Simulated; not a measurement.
## SiO2: band edges, effective masses and transport

Wanted: the gap, valleys, effective masses and constant-relaxation-time transport of SiO2.

Main program and level: unnamed code; DFT PBEsol, scalar-relativistic, plane waves, PAW; PAW set soft_1.

## 1. The structure

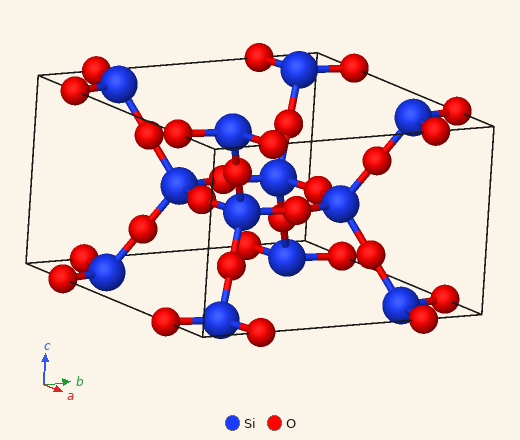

Start, viewed slightly off an axis; silicon blue, oxygen red. This picture shows the conventional cell, with its axes. Some periodic images of atoms are drawn too.

## 2. A first look on a coarse mesh

A coarse mesh with broad smearing shows cheaply whether there is a gap and how far the cell is from rest. The later settings follow from it.

Contents of input.yaml:

```yaml
crystal:
  lattice:
    - [-4.47204052, 4.47204052, 2.61177035]
    - [4.47204052, -4.47204052, 2.61177035]
    - [4.47204052, 4.47204052, -2.61177035]
  atoms:
    - { symbol: Si, position: [0.17688858, 0.17688858, 0.35377716] }
    - { symbol: Si, position: [0.82311142, 0.17688858, 0.0] }
    - { symbol: Si, position: [0.17688858, 0.82311142, 0.0] }
    - { symbol: Si, position: [0.82311142, 0.82311142, 0.64622284] }
    - { symbol: O, position: [0.5, 0.5, 0.5] }
    - { symbol: O, position: [0.0, 0.5, 0.0] }
    - { symbol: O, position: [0.5, 0.0, 0.0] }
    - { symbol: O, position: [0.0, 0.0, 0.5] }
    - { symbol: O, position: [0.0, 0.20854866, 0.20854866] }
    - { symbol: O, position: [0.79145134, 0.0, 0.79145134] }
    - { symbol: O, position: [0.20854866, 0.0, 0.20854866] }
    - { symbol: O, position: [0.0, 0.79145134, 0.79145134] }
kpoints:
  mp_grid: { grid: [4, 4, 4] }
hamiltonian:
  xc: pbesol
  pseudopotentials: { kind: paw, paw: { folder: soft_1 }, xc_functional: pbe }
scf:
  occupations: { method: gaussian, width: 0.1 }
output:
  forces: true
  stress: true
  eigenvalues: true
basis:
  ecutwfc: 600.0
```

Started as:

```sh
$ dft run input.yaml --threads 4 --pin off --max-ram 16384MiB --backend cpu --events-out ev --progress --plain --runs-dir out
```

Numbers of over 12 decimals in the logs are rounded to 6 here.

What it wrote:

```text
Engine: dft, aarch64-unknown-linux-gnu
Pseudopotentials: kind: paw
Pseudopotential: Si, paw, valence charge 4, recommended cutoff 420 eV (normal), soft_1/Si.paw
Pseudopotential: O, paw, valence charge 6, recommended cutoff 420 eV (normal), soft_1/O.paw
Functional definition: PBEsol
  exchange = pbesol_x
  correlation = pbesol_c
Crystal: 12 atoms, lattice volume = 208.933 Å³
Basis set: ecut = 600 eV, 7003 PW (Γ), exchange–correlation on 120×120×120 points (8 copies of the dense FFT grid, shifted against one another)
Bands: 44, of which v1, the nominal top of the filled ones, is band 32 counted from 1 (31 counted from 0)
Symmetry: 16 space group operations
Space group: I4/mmm (ITA 139), of the structure as read, at distance tolerance 5.9e-5 Å
k-points: 13 of 64
Non-local potential: Si, projectors of the file, l = 0: 2, l = 1: 2, l = 2: 1
Non-local potential: O, projectors of the file, l = 0: 2, l = 1: 2, l = 2: 1
PAW form: soft (Blöchl's): semilocal exchange-correlation on the pseudo side does not see the compensation charge
PAW frozen core: Si, regenerated for the run's functional, and the local potential with it (the file was generated under x = pbe(κ = 0.804, μ = 0.219515), c = pbe(β = 0.066725))
PAW frozen core: O, regenerated for the run's functional, and the local potential with it (the file was generated under x = pbe(κ = 0.804, μ = 0.219515), c = pbe(β = 0.066725))
PAW one-centre angular grid: Si, 110 points (default); XC on 64 Gauss nodes
PAW one-centre angular grid: O, 110 points (default); XC on 64 Gauss nodes
Initial density: superposition of atomic densities (chi_scale 0.1, normalization cell, long waves kept (reshape's long-wave potential 0.03 eV rms))
Initial wavefunctions: pseudopotential atomic-orbital guess
Functional: x = pbesol(κ = 0.804, μ = 0.123457), c = pbesol(β = 0.046)
SCF iter   1: F=—  HF=-6993.176451 eV  |F-HF|=—  |Δ(HF+E_count)|=         —  Δρ=1.10e-1  dr2=2.32e1  ethr=3.10e-3  ⟨swp⟩=7.5  Hψ=3062  notcnv=0  defer=7
preconditioner: auto → Resta (q_TF=auto, 2.240 Å⁻¹)  ε∞=2.3  [insulator: Δε(μ)=7.349 eV  Ē_g=17.950 eV  σ=0.100 eV  W_gap=1.00  n_scr=44 (ndim 8)  ℏωp=20.6 eV  f_vac=0.248  D(μ)=0.00/eV (n_scr^D=0)  ε∞_Penn≈2.3]
SCF iter   2: F=—  HF=-6986.585132 eV  |F-HF|=—  |Δ(HF+E_count)|=    6.59e0  Δρ=3.85e-2  dr2=1.26e0  ethr=3.10e-3  ⟨swp⟩=4.5  Hψ=1606  notcnv=0  defer=79
SCF iter   3: F=—  HF=-6986.414581 eV  |F-HF|=—  |Δ(HF+E_count)|=   1.71e-1  Δρ=1.75e-2  dr2=4.00e-1  ethr=1.98e-3  ⟨swp⟩=2.0  Hψ=566  notcnv=0  defer=40
automatic band count: iteration 3 solves 41 bands in place of 44: the levels show a gap, and the empty bands left out lie too high to hold charge; the band table lists the bands solved (type scf.n_extra_bands for more)
SCF iter   4: F=—  HF=-6986.388619 eV  |F-HF|=—  |Δ(HF+E_count)|=   2.60e-2  Δρ=1.45e-3  dr2=6.37e-3  ethr=6.25e-4  ⟨swp⟩=2.5  Hψ=925  notcnv=0  defer=40
SCF iter   5: F=—  HF=-6986.398908 eV  |F-HF|=—  |Δ(HF+E_count)|=   1.03e-2  Δρ=4.70e-4  dr2=2.77e-4  ethr=9.95e-6  ⟨swp⟩=2.2  Hψ=1014  notcnv=0  defer=43
SCF iter   6: F=—  HF=-6986.399213 eV  |F-HF|=—  |Δ(HF+E_count)|=   3.05e-4  Δρ=2.54e-4  dr2=9.55e-5  ethr=4.32e-7  ⟨swp⟩=2.1  Hψ=932  notcnv=0  defer=31
automatic band count: iteration 6 solves 40 bands in place of 41: the levels show a gap, and the empty bands left out lie too high to hold charge; the band table lists the bands solved (type scf.n_extra_bands for more)
SCF iter   7: F=—  HF=-6986.399322 eV  |F-HF|=—  |Δ(HF+E_count)|=   1.09e-4  Δρ=1.13e-4  dr2=1.90e-5  ethr=1.49e-7  ⟨swp⟩=2.0  Hψ=864  notcnv=0  defer=31
SCF iter   8: F=—  HF=-6986.399328 eV  |F-HF|=—  |Δ(HF+E_count)|=   5.60e-6  Δρ=3.54e-5  dr2=1.96e-6  ethr=2.97e-8  ⟨swp⟩=2.0  Hψ=728  notcnv=0  defer=31
SCF iter   9: F=-6986.399328 eV  HF=-6986.399328 eV  |F-HF|=2.90e-8  |Δ(HF+E_count)|=   3.08e-7  Δρ=6.38e-6  dr2=6.20e-8  ethr=1.56e-10  ⟨swp⟩=12.6  Hψ=3406  notcnv=0
SCF 1 converged in 9 iterations: F = -6986.399328 eV  dr2 = 6.20e-8
  greatest PAW one-centre occupation: 0.858 electrons in one spin orbital (limit 2), on the O atom at site 11 (counted from 0), in its partial waves of l = 0
SCF converged after 9 iterations
Free energy (F): -6986.399328 eV
Harris-Foulkes:  -6986.399328 eV  (|F-HF|=2.90e-8)
Internal energy: -6986.399328 eV  (E = F + TS)
E sigma→0 (E₀):  -6986.399328 eV
Fermi energy:    2.649787 eV
--- Per-component energies (eV) ---
  E_band       = -458.152752
  E_kinetic    = 1553.130626
  E_local      = -5459.813956  (includes V_loc(G=0)·N_el)
  E_nonlocal   = 512.514707
  E_hartree    = 2112.577721
  E_xc         = -792.928631
  E_vxc        = -921.634184  (∫ρ·V_xc dr)
  E_paw        = -3258.462461  (= ΣΔE_a)
  E_vpaw       = -367.506867  (= ΣTr[D̂ρ^β])
  E_aug_tail   = 0.001626  (compensation charges beyond the density's cutoff)
  E_ewald      = -1653.827506
  E_core_change = 0.408546  (= ΣΔE_core)
  E_smearing   = -0.000000  (= −TS)
  E_closure    = -0.000000  (closes the sum)
  Σ components = -6986.399328   (vs F -6986.399328, Δ=0.00e0)
--- Forces (eV/Å), atoms counted from 1 ---
  atom   1  Si    -0.04921944    -0.04921944     0.00000000
  atom   2  Si    -0.04921944     0.04921944     0.00000000
  atom   3  Si     0.04921944    -0.04921944     0.00000000
  atom   4  Si     0.04921944     0.04921944    -0.00000000
  atom   5  O      0.00000000     0.00000000     0.00000000
  atom   6  O      0.00000000    -0.00000000    -0.00000000
  atom   7  O      0.00000000    -0.00000000     0.00000000
  atom   8  O      0.00000000     0.00000000     0.00000000
  atom   9  O      0.14120005     0.00000000     0.00000000
  atom  10  O     -0.00000000    -0.14120005     0.00000000
  atom  11  O      0.00000000     0.14120005     0.00000000
  atom  12  O     -0.14120005     0.00000000     0.00000000
  max |Σ_I F_I| component: 2.78e-17 eV/Å
--- Stress (GPa, compression-positive) ---
        1.818731       0.000000       0.000000
        0.000000       1.818731      -0.000000
        0.000000       0.000000       2.072437
  P = ⅓ Tr σ = 1.9033 GPa (19.033 kbar)
--- Band table (eV; the first three rows and the last of 13) ---
  k-point 0: bands = [... 28 lower, -0.9368, -0.7884, -0.1324, -0.1235, 5.4163, 8.3380, 8.3897, 8.8366, ... 4 higher]
  k-point 1: bands = [... 28 lower, -0.6809, -0.6760, -0.2824, -0.2084, 5.7834, 7.8915, 8.4488, 8.8738, ... 4 higher]
  k-point 2: bands = [... 28 lower, -0.5744, -0.4981, -0.4884, -0.3595, 6.5522, 6.9532, 8.5443, 8.7106, ... 4 higher]
  k-point 12: bands = [... 28 lower, -1.1351, -0.2825, -0.1182, -0.1182, 7.5473, 7.5473, 7.6186, 8.1033, ... 4 higher]
```

It took 3.9 s on 4 threads of Arm Neoverse V1, shared host; peak memory 0.78 GiB; 15 s of CPU time.

Reading the cycles: dr2 is the Hartree energy of the density residual (eV), the measure of convergence; HF is the Harris–Foulkes estimate of the energy, which meets the free energy F at convergence.

This step gave:

| Property | Result |
| --- | --- |
| free energy | -6986.3993 eV |
| pressure | 1.903 GPa |
| energy per atom | -582.1999 eV |
| volume per atom | 17.41 Å³/atom |
| VBM k | -0.5, -0.5, -0.5 |
| CBM k | 0, 0, 0 |
| gap on the ground-state mesh | 5.534 eV |
| direct gap on the ground-state mesh | 5.540 eV |

Force by atom:

```tsv
atom	x (eV/Å)	y (eV/Å)	z (eV/Å)	size
Si1	-0.049	-0.049	0.000	0.070
Si2	-0.049	0.049	0.000	0.070
Si3	0.049	-0.049	0.000	0.070
Si4	0.049	0.049	0.000	0.070
O5	0.000	0.000	0.000	0.000
O6	0.000	0.000	0.000	0.000
O7	0.000	0.000	0.000	0.000
O8	0.000	0.000	0.000	0.000
O9	0.141	0.000	0.000	0.141
O10	0.000	-0.141	0.000	0.141
O11	0.000	0.141	0.000	0.141
O12	-0.141	0.000	0.000	0.141
```

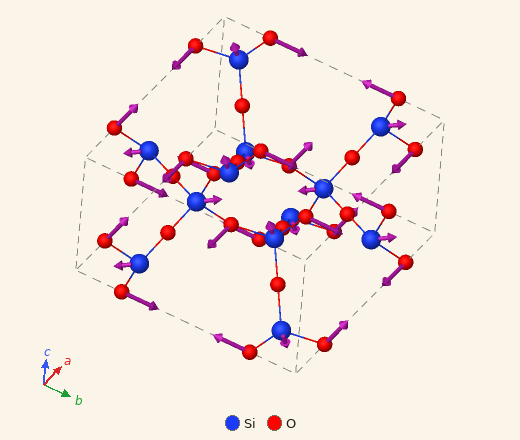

Force as arrows, the longest 0.141 eV/Å. Some periodic images of atoms are drawn too.

The cell starts compressed (1.9 GPa), and the mesh shows a gap of 5.53 eV.

## 3. Relaxing the structure

Gaps and masses hang on the geometry, which is therefore relaxed at this level first.

input.yaml: that of step 2 with these lines changed.

```diff
@@ -24,3 +24,3 @@
 scf:
-  occupations: { method: gaussian, width: 0.1 }
+  occupations: { method: gaussian, width: 0.02 }
 output:
@@ -31 +31,6 @@
   ecutwfc: 600.0
+relax:
+  adjacent_minimum: "off"
+  f_tol: 0.005
+  max_steps: 80
+  cell: { stress_tol: 0.05 }
```

What it wrote:

```text
[...]
Crystal: 12 atoms, lattice volume = 208.933 Å³
Basis set: ecut = 600 eV, 7003 PW (Γ), exchange–correlation on 120×120×120 points (8 copies of the dense FFT grid, shifted against one another)
Bands: 44, of which v1, the nominal top of the filled ones, is band 32 counted from 1 (31 counted from 0)
Symmetry: 16 space group operations
[...]
k-points: 13 of 64
[...]
SCF iter   1: F=—  HF=-6993.174375 eV  |F-HF|=—  |Δ(HF+E_count)|=         —  Δρ=1.10e-1  dr2=2.33e1  ethr=3.10e-3  ⟨swp⟩=7.2  Hψ=2846  notcnv=0  defer=7
[...]
SCF iter  10: F=-6986.399328 eV  HF=-6986.399328 eV  |F-HF|=1.78e-9  |Δ(HF+E_count)|=   5.52e-8  Δρ=1.40e-6  dr2=2.43e-9  ethr=1.56e-10  ⟨swp⟩=16.4  Hψ=3743  notcnv=0
SCF 1 converged in 10 iterations: F = -6986.399328 eV  dr2 = 2.43e-9
[...]
relax step   1: F+E_penalty+E_count = -6986.39932809 eV  Δ(F+E_penalty+E_count) = +0.000e0 eV  max|allowed force component| = 1.412e-1 eV/Å  Δτ_max = 0.0000 Å  P = +1.903 GPa  Ω = 208.933 Å³  (10 SCF iters, dr2 threshold 1.00e-7 eV, accepted)
Crystal: 12 atoms, lattice volume = 210.170 Å³
Basis set: ecut = 600 eV, 7059 PW (Γ), exchange–correlation on 120×120×120 points (8 copies of the dense FFT grid, shifted against one another)
[...]
iter 1 solved again at ethr=5.89e-6 eV; its pass at ethr=3.10e-3 eV (dr2=3.77e-3 eV) is discarded
[...]
SCF iter   5: F=-6986.410923 eV  HF=-6986.410924 eV  |F-HF|=1.69e-7  |Δ(HF+E_count)|=   3.35e-7  Δρ=1.17e-5  dr2=2.33e-7  ethr=1.87e-9  ⟨swp⟩=10.1  Hψ=3266  notcnv=0
SCF 2 converged in 5 iterations: F = -6986.410923 eV  dr2 = 2.33e-7
[...]
relax step   2: F+E_penalty+E_count = -6986.41092342 eV  Δ(F+E_penalty+E_count) = -1.160e-2 eV  max|allowed force component| = 9.933e-2 eV/Å  Δτ_max = 0.0009 Å  P = +1.002 GPa  Ω = 210.170 Å³  energy of the carried Pulay correction = -1.279e-4 eV  (5 SCF iters, dr2 threshold 1.20e-6 eV, accepted)
Crystal: 12 atoms, lattice volume = 211.562 Å³
Basis set: ecut = 600 eV, 7075 PW (Γ), exchange–correlation on 120×120×120 points (8 copies of the dense FFT grid, shifted against one another)
[...]
SCF iter   5: F=-6986.415755 eV  HF=-6986.415755 eV  |F-HF|=1.52e-7  |Δ(HF+E_count)|=   7.93e-7  Δρ=1.07e-5  dr2=2.33e-7  ethr=1.87e-9  ⟨swp⟩=10.1  Hψ=3255  notcnv=0
SCF 3 converged in 5 iterations: F = -6986.415755 eV  dr2 = 2.33e-7
relax step   3: F+E_penalty+E_count = -6986.41575463 eV  Δ(F+E_penalty+E_count) = -4.831e-3 eV  max|allowed force component| = 4.223e-2 eV/Å  Δτ_max = 0.0021 Å  P = -0.001 GPa  Ω = 211.562 Å³  energy of the carried Pulay correction = -2.709e-4 eV  (5 SCF iters, dr2 threshold 1.20e-6 eV, accepted)
[...]
relax step   4: F+E_penalty+E_count = -6986.41617525 eV  Δ(F+E_penalty+E_count) = -4.206e-4 eV  max|allowed force component| = 3.619e-3 eV/Å  Δτ_max = 0.0046 Å  P = -0.003 GPa  Ω = 211.441 Å³  energy of the carried Pulay correction = -2.585e-4 eV  (5 SCF iters, dr2 threshold 1.11e-7 eV, accepted)
[...]
SCF iter   5: F=-6986.416438 eV  HF=-6986.416438 eV  |F-HF|=3.14e-9  |Δ(HF+E_count)|=   7.37e-8  Δρ=1.84e-7  dr2=4.74e-11  ethr=1.00e-12  ⟨swp⟩=7.8  Hψ=2756  notcnv=0
SCF 5 converged in 5 iterations: F = -6986.416438 eV  dr2 = 4.74e-11
[...]
relax step   5: F+E_penalty+E_count = -6986.41643804 eV  Δ(F+E_penalty+E_count) = -2.628e-4 eV  max|allowed force component| = 3.650e-3 eV/Å  Δτ_max = 0.0000 Å  P = -0.003 GPa  Ω = 211.441 Å³  stress off target by 5.16e-3 GPa  SCF on the basis re-selected at this cell (its energy is not comparable with the rows above)  (5 SCF iters)
basis re-selected at this cell: Δ(F+E_penalty+E_count) = -2.628e-4 eV, ΔP = +0.000 GPa vs the last step (what re-selecting the basis moved, of the pressure what is left beyond the Pulay correction that the steps carried, after the strain that the cell walked since its last selection, with what the two solves' SCF thresholds leave and, on support functions, any second-order correction that the steps lacked; it is no m [...]
SCF converged after 5 iterations
Free energy (F): -6986.416438 eV
[...]
Internal energy: -6986.416438 eV  (E = F + TS)
E sigma→0 (E₀):  -6986.416438 eV
Fermi energy:    2.542502 eV
[...]
--- Forces (eV/Å), atoms counted from 1 ---
  atom   1  Si     0.00365031     0.00365031     0.00000000
  atom   2  Si     0.00365031    -0.00365031    -0.00000000
  atom   3  Si    -0.00365031     0.00365031     0.00000000
  atom   4  Si    -0.00365031    -0.00365031     0.00000000
  atom   5  O      0.00000000     0.00000000     0.00000000
  atom   6  O      0.00000000    -0.00000000    -0.00000000
  atom   7  O      0.00000000    -0.00000000     0.00000000
  atom   8  O      0.00000000     0.00000000     0.00000000
  atom   9  O      0.00076583    -0.00000000     0.00000000
  atom  10  O      0.00000000    -0.00076583    -0.00000000
  atom  11  O      0.00000000     0.00076583    -0.00000000
  atom  12  O     -0.00076583    -0.00000000     0.00000000
  max |Σ_I F_I| component: 6.51e-19 eV/Å
--- Stress (GPa, compression-positive) ---
       -0.001820      -0.000000       0.000000
       -0.000000      -0.001820      -0.000000
        0.000000      -0.000000      -0.005160
  P = ⅓ Tr σ = -0.0029 GPa (-0.029 kbar)
--- Band table (eV; the first three rows and the last of 13) ---
  k-point 0: bands = [... 28 lower, -1.0325, -0.8589, -0.2111, -0.1995, 5.2815, 8.1931, 8.2086, 8.6312, ... 8 higher]
  k-point 1: bands = [... 28 lower, -0.7716, -0.7535, -0.3562, -0.2869, 5.6493, 7.7616, 8.2771, 8.7245, ... 8 higher]
  k-point 2: bands = [... 28 lower, -0.6453, -0.5861, -0.5727, -0.4378, 6.4097, 6.8355, 8.3627, 8.5521, ... 8 higher]
  k-point 12: bands = [... 28 lower, -1.1945, -0.3862, -0.1965, -0.1965, 7.3480, 7.3480, 7.4931, 8.0294, ... 8 higher]
--- Relaxed structure (4 steps of the walk, 4 accepted, 1 SCFs on fresh bases) ---
  F+E_penalty+E_count = -6986.41643804 eV   max|allowed force component| = 3.650e-3 eV/Å   (the final SCF, on the basis selected at the relaxed cell)
  cell:  # Å, volume = 211.4412 Å³
    - [-4.486924, 4.486924, 2.625622]
    - [4.486924, -4.486924, 2.625622]
    - [4.486924, 4.486924, -2.625622]
  atoms:
    - { symbol: Si, position: [0.176889, 0.176889, 0.353779] }
    - { symbol: Si, position: [0.823111, 0.176889, 0.0] }
    - { symbol: Si, position: [0.176889, 0.823111, 0.0] }
    - { symbol: Si, position: [0.823111, 0.823111, 0.646221] }
    - { symbol: O, position: [0.5, 0.5, 0.5] }
    - { symbol: O, position: [0.0, 0.5, 0.0] }
    - { symbol: O, position: [0.5, 0.0, 0.0] }
    - { symbol: O, position: [0.0, 0.0, 0.5] }
    - { symbol: O, position: [0, 0.209405, 0.209405] }
    - { symbol: O, position: [0.790595, 0, 0.790595] }
    - { symbol: O, position: [0.209405, 0, 0.209405] }
    - { symbol: O, position: [0, 0.790595, 0.790595] }
```

Wall time 18 s (4 threads); peak memory 0.81 GiB.

The steps of the relaxation:

```tsv
step	energy less that of the first step (eV)	largest force component (eV/Å)	pressure (GPa)	volume (Å³)
1	0.0000	0.1412	1.90	208.93
2	-0.0116	0.0993	1.00	210.17
3	-0.0164	0.0422	0.00	211.56
4	-0.0168	0.0036	0.00	211.44
5*	-0.0171	0.0037	0.00	211.44
```

Relaxation steps marked * repeat the geometry before them on a plane-wave basis chosen anew for their cell, so energy and pressure can jump there.

The run keeps the 16 symmetry operations that it works with, so distortions that break them were not tested.

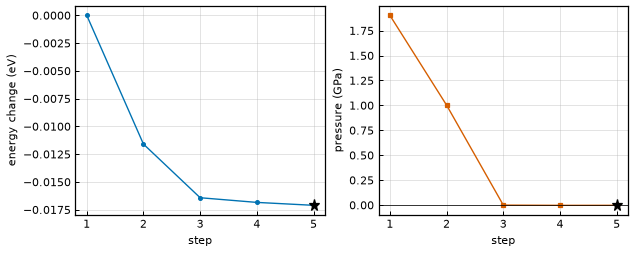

Energy and pressure along the relaxation. Stars mark steps on a basis chosen anew.

```tsv
conventional cell, symmetrised	before	after	change
a (Å)	8.944	8.974	+0.3 %
b (Å)	8.944	8.974	+0.3 %
c (Å)	5.224	5.251	+0.5 %
volume (Å³/atom)	17.41	17.62	+1.2 %
```

The relaxed structure:

```cif
data_structure
_symmetry_space_group_name_H-M 'P 1'
_symmetry_Int_Tables_number 1
_cell_length_a 6.8672
_cell_length_b 6.8672
_cell_length_c 6.8672
_cell_angle_alpha 98.406
_cell_angle_beta 98.406
_cell_angle_gamma 135.043
_cell_volume 211.44
loop_
_atom_site_label
_atom_site_type_symbol
_atom_site_fract_x
_atom_site_fract_y
_atom_site_fract_z
_atom_site_occupancy
Si1 Si 0.17689 0.17689 0.35378 1
Si2 Si 0.82311 0.17689 0.00000 1
Si3 Si 0.17689 0.82311 0.00000 1
Si4 Si 0.82311 0.82311 0.64622 1
O5 O 0.50000 0.50000 0.50000 1
O6 O 0.00000 0.50000 0.00000 1
O7 O 0.50000 0.00000 0.00000 1
O8 O 0.00000 0.00000 0.50000 1
O9 O 0.00000 0.20940 0.20940 1
O10 O 0.79060 0.00000 0.79060 1
O11 O 0.20940 0.00000 0.20940 1
O12 O 0.00000 0.79060 0.79060 1
```

Numbers from this step:

```yaml
free_energy: -6986.4164 eV
pressure: -0.002933 GPa
energy_per_atom: -582.2014 eV
volume_per_atom: 17.62 Å³/atom
gap_on_the_ground_state_mesh: 5.478 eV
direct_gap_on_the_ground_state_mesh: 5.481 eV
```

The relaxation ends with a largest force component of 0.0037 eV/Å and a pressure of 0.00 GPa.

(Continued in part 2 of 3.)

[Launcher and loader lines and one remark on files are left out of these logs.]

[Logs are printed without paths, hosts, clocks, repeated set-up lines and the standing remarks that a program may print on its own settings, such as how far it seeks lower states.]

[Hosts, paths, dates, database ids (printed as entryN), source tags and the programs' standing remarks are cut or masked in the printed files.]
